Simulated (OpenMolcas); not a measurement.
## Multiconfigurational calculation for Ce³⁺

System: Ce³⁺, among 6 point charges of −0.5 e at 2.31 Å, tetragonal octahedron (D4h), axial distortion 0.91, whose field is part of the energies.
Method: state-averaged CASSCF, active space 1 electron in the shell 4f, basis ANO-RCC-VDZP, DKH2 scalar Hamiltonian, spin-orbit coupling by RASSI with atomic mean-field integrals (OpenMolcas).

## Input file
```
&GATEWAY
Coord
1

Ce 0.0 0.0 0.0
Basis=ANO-RCC-VDZP
Group=XYZ
NoMove
AngMom=0.0 0.0 0.0
AMFI
XField
3 Angstrom 0
2.310000 0.000000 0.000000 -0.500000
0.000000 2.310000 0.000000 -0.500000
0.000000 0.000000 2.102100 -0.500000
&SEWARD
&RASSCF
FileOrb=start.orb
Symmetry=2
Spin=2
nActEl=1 0 0
Inactive=15 12
Ras2=0 7
CIRoot=7 7 1
SDav=7
CIMx=300
Iter=120 100
PrWF=0.3
OrbListing=Nothing
MaxOrb=0
>>> COPY $Project.JobIph JOB001
&RASSI
NrOfJobIphs=1 7
1 2 3 4 5 6 7
IphNames
JOB001
EJob
SpinOrbit
DIPRint=1.0
SOCoupling=1000.0
Subsets=2
Property=9
'ANGMOM' 1 'ANGMOM' 2 'ANGMOM' 3 'MLTPL  1' 1 'MLTPL  1' 2 'MLTPL  1' 3
'AMFI' 1 'AMFI' 2 'AMFI' 3
SOProperty=3
'ANGMOM' 1 'ANGMOM' 2 'ANGMOM' 3
```

The file start.orb holds starting orbitals from an earlier step. A driver script formed the levels outside the program, from RASSI's spin-orbit matrix and the active-space energies, averaged over the components of each term or state.

Launched with:
```bash
OMP_NUM_THREADS=1 MOLCAS_MEM=2252 MOLCAS_PROJECT=a pymolcas a.inp > a.log  # once for each step of the input, in one work folder
```

## The program's output (extracts)
```
--- SEWARD ---
Basis set label: CE.ANO-RCC...7S6P4D2F1G.

      Electronic valence basis set:
      ------------------
      Associated Effective Charge  58.000000 au
      Associated Actual Charge     58.000000 au
      Nuclear Model: Point charge

      Shell  nPrim  nBasis  Cartesian Spherical Contaminant
         s      25       7        X
         p      22       6        X
         d      15       4                 X
         f      11       2                 X
         g       4       1                 X
                  Relativistic Douglas-Kroll-Hess integrals:
                    - DKH order of Hamiltonian: 2
                    - DKH order of Properties : 0
                  Atomic mean-field integrals
--- RASSCF ---
Wave function specifications:
      -----------------------------

      Number of closed shell electrons          54
      Number of electrons in active shells       1
      Max number of holes in RAS1 space          0
      Max nr of electrons in RAS3 space          0
      Number of inactive orbitals               27
      Number of active orbitals                  7
      Number of secondary orbitals              34
      Spin quantum number                      0.5
      State symmetry                             2
Orbital specifications:
      -----------------------

      Symmetry species                           1   2
                                                ag  au
      Frozen orbitals                            0   0
      Inactive orbitals                         15  12
      Active orbitals                            0   7
      RAS1 orbitals                              0   0
      RAS2 orbitals                              0   7
      RAS3 orbitals                              0   0
      Secondary orbitals                        21  13
      Deleted orbitals                           0   0
      Number of basis functions                 36  32
      Number of CSFs                             7
      Number of root(s) required                 7
      Iter CI   SX   CI       RASSCF       Energy    max ROT     max BLB   max BLB  Level Ln srch  Step   QN
          iter iter root      energy       change     param      element    value   shift minimum  type update
 Nr of preliminary CI iterations:   1
      Total energies have been shifted. Add                -8000.00 au
        1   1    6    0  -854.15838664    0.00E+00  -6.84E-02   12  25 2 -9.92E-02*  0.43   0.00    SX    NO
        2   1    6    0  -854.17841159   -2.00E-02* -7.99E-03   11  24 1  2.67E-02*  0.53   0.00    SX    NO
        3   1    5    0  -854.17950043   -1.09E-03*  2.55E-03   12  22 2  9.54E-03*  0.52   0.00    SX    NO
        4   1    5    0  -854.17960763   -1.07E-04*  9.19E-04   12  22 2  3.40E-03*  0.53   0.00    SX    NO
        5   1    4    0  -854.17962285   -1.52E-05*  5.96E-04   12  22 2  1.39E-03*  0.53   1.65    LS   YES
        6   1    4    0  -854.17962565   -2.79E-06*  1.52E-04   12  25 1 -5.17E-04*  0.53   1.00    QN   YES
        7   1    4    0  -854.17962603   -3.88E-07* -1.12E-04   12  16 2  2.52E-04*  0.53   1.20    QN   YES
        8   1    4    0  -854.17962612   -8.06E-08* -5.33E-05   12  16 2  8.23E-05   0.53   1.43    QN   YES
        9   1    3    0  -854.17962613   -1.30E-08*  3.39E-06   11  24 1  1.39E-05   0.53   1.08    QN   YES
       10   1    3    0  -854.17962613   -3.69E-10  -9.87E-07   12  29 2  4.13E-06   0.53   1.31    QN   YES
      Convergence after 10 iterations
       11   1    3    0  -854.17962613   -3.27E-11  -9.87E-07   12  29 2  6.78E-07   0.53   1.31    QN   YES
      Natural orbitals and occupation numbers for root  1
      sym 2:  -0.000000   1.000000   0.000000   0.000000   0.000000   0.000000   0.000000
      Natural orbitals and occupation numbers for root  2
      sym 2:   1.000000   0.000000   0.000000   0.000000   0.000000   0.000000   0.000000
      Natural orbitals and occupation numbers for root  3
      sym 2:  -0.000000   0.000000   0.000000   0.000000  -0.000000  -0.000000   1.000000
::    RASSCF root number  1 Total energy:  -8854.18131765
::    RASSCF root number  2 Total energy:  -8854.18036857
::    RASSCF root number  3 Total energy:  -8854.18036857
::    RASSCF root number  4 Total energy:  -8854.18027088
::    RASSCF root number  5 Total energy:  -8854.17874650
::    RASSCF root number  6 Total energy:  -8854.17874650
::    RASSCF root number  7 Total energy:  -8854.17756421
--- RASSI ---
SPIN-FREE ENERGIES:
  (Shifted by EMIN (a.u.) =      -8854.1813176530)

 SF State       Relative EMIN(au)   Rel lowest level(eV)    D:o, cm**(-1)      L_eff

     1             0.0000000000        0.0000000000              0.0000         3.0
     2             0.0009490801        0.0258257839            208.2990         3.0
     3             0.0009490801        0.0258257839            208.2990         3.0
     4             0.0010467688        0.0284840315            229.7392         3.0
     5             0.0025711497        0.0699645469            564.3021         3.0
     6             0.0025711497        0.0699645469            564.3021         3.0
     7             0.0037534410        0.1021363320            823.7851         3.0
     Dipole printing threshold changed to   1.00000000E+00
Eigenvalues of complex Hamiltonian:
   -----------------------------------
  (Shifted by EMIN (a.u.) =      -8854.1813176530)

 SO State       Relative EMIN(au)   Rel lowest level(eV)    D:o, cm**(-1)     J-value

     1            -0.0057142431        0.0000000000              0.0000         1.7
     2            -0.0057142431        0.0000000000              0.0000         1.7
     3            -0.0048345359        0.0239380528            193.0734         1.6
     4            -0.0048345359        0.0239380528            193.0734         1.6
     5            -0.0034786997        0.0608322350            490.6451         2.5
     6            -0.0034786997        0.0608322350            490.6451         2.5
     7             0.0052169002        0.2974515618           2399.1086         2.7
     8             0.0052169002        0.2974515618           2399.1086         2.7
     9             0.0059104282        0.3163234212           2551.3205         1.5
    10             0.0059104282        0.3163234212           2551.3205         1.5
    11             0.0067432560        0.3389858178           2734.1050         3.2
    12             0.0067432560        0.3389858178           2734.1050         3.2
    13             0.0079975635        0.3731172637           3009.3937         3.4
    14             0.0079975635        0.3731172637           3009.3937         3.4
Weights of the five most important spin-orbit-free states for each spin-orbit state.

 SO State  Total energy (au)           Spin-free states, spin, and weights
 -------------------------------------------------------------------------------------------------------
    1        -0.005714       1 0.5  0.4359    3 0.5  0.2421    2 0.5  0.2421    4 0.5  0.0693    6 0.5  0.0053
    2        -0.005714       1 0.5  0.4359    3 0.5  0.2421    2 0.5  0.2421    4 0.5  0.0693    6 0.5  0.0053
    3        -0.004835       4 0.5  0.3797    5 0.5  0.1503    6 0.5  0.1503    2 0.5  0.1360    3 0.5  0.1360
    4        -0.004835       4 0.5  0.3797    5 0.5  0.1503    6 0.5  0.1503    2 0.5  0.1360    3 0.5  0.1360
    5        -0.003479       7 0.5  0.3644    6 0.5  0.2497    5 0.5  0.2497    3 0.5  0.0681    2 0.5  0.0681
    6        -0.003479       7 0.5  0.3644    6 0.5  0.2497    5 0.5  0.2497    3 0.5  0.0681    2 0.5  0.0681
    7         0.005217       1 0.5  0.4984    4 0.5  0.2859    2 0.5  0.1019    3 0.5  0.1019    6 0.5  0.0060
    8         0.005217       1 0.5  0.4984    4 0.5  0.2859    2 0.5  0.1019    3 0.5  0.1019    6 0.5  0.0060
    9         0.005910       3 0.5  0.4286    2 0.5  0.4286    6 0.5  0.0565    5 0.5  0.0565    7 0.5  0.0298
   10         0.005910       3 0.5  0.4286    2 0.5  0.4286    6 0.5  0.0565    5 0.5  0.0565    7 0.5  0.0298
   11         0.006743       5 0.5  0.3384    6 0.5  0.3384    4 0.5  0.2650    2 0.5  0.0201    3 0.5  0.0201
   12         0.006743       5 0.5  0.3384    6 0.5  0.3384    4 0.5  0.2650    2 0.5  0.0201    3 0.5  0.0201
```

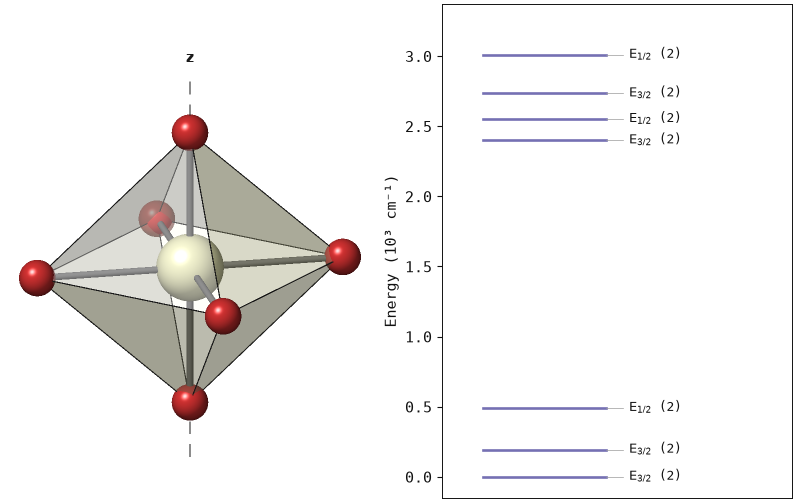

*Ce³⁺ (4f) among 6 point charges of −0.5 e at 2.31 Å, arranged as: tetragonal octahedron (D4h), axial distortion 0.91, with its levels. Labels give the representation in O, Td, D4 or D3 as the site allows (double group for half-integer spin) where it could be assigned and, in brackets, the degeneracy; spin-free states, where drawn, share the zero of the spin-orbit levels.*

The ground level is E₃/₂, a Kramers doublet, 100 % from states of spin multiplicity 2, effective J = 2.50, with |mJ| = 3/2 the largest share (57 %). Its principal g values are 0.47, 1.84 and 1.84, easy-plane. The next level lies at 193 cm⁻¹ (E₃/₂). The lowest J multiplet spreads over 491 cm⁻¹.

## Results in brief

- outcome: converged
- energy of the lowest spin-free term: −8854.18132 hartree
- energy of the lowest spin-orbit level: −8854.18703 hartree
- largest spread among components of a term: 0.0 cm⁻¹
- hardware: 1 thread of Arm Neoverse V1, 24 GiB of memory available, shared host
- wall time: 2.3 s

## Notes

Caveats: point charges have no covalency.
